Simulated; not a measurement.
# Counting the atoms in a cell of TiZn

TiZn in the cubic space group Pm3̄m, with a = 3.121 Å. This is the relaxed structure, by r²SCAN.

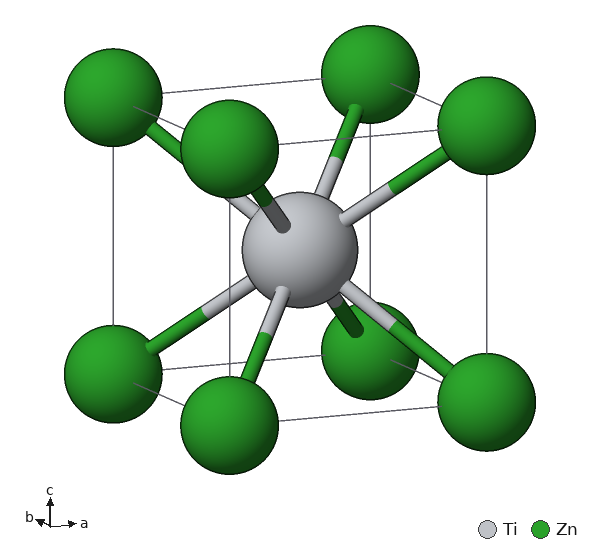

An atom on a face belongs half to this cell, one on an edge a quarter and one at a corner an eighth, since the neighbouring cells share it. That gives:

| element | place | drawn | share of each | atoms |
| --- | --- | --- | --- | --- |
| Ti | inside | 1 | 1 | 1 |
| Zn | at a corner | 8 | 1/8 | 1 |

So the cell holds 1 Ti and 1 Zn, which is one formula unit of TiZn.

Its volume is 30.41 Å³ and the atoms in it weigh 113.25 u, so the density is 113.25 × 1.6605 / 30.41 = 6.18 g/cm³.

The structure is taken as given: this run doesn't tell whether it is the form that the compound takes at room conditions.

Measured cost: 14 s on 1 thread of Arm Neoverse V2, shared host (cell relaxation, r2SCAN, TiZn, 2 atoms, k-mesh 12×12×12, cutoff 500 eV).
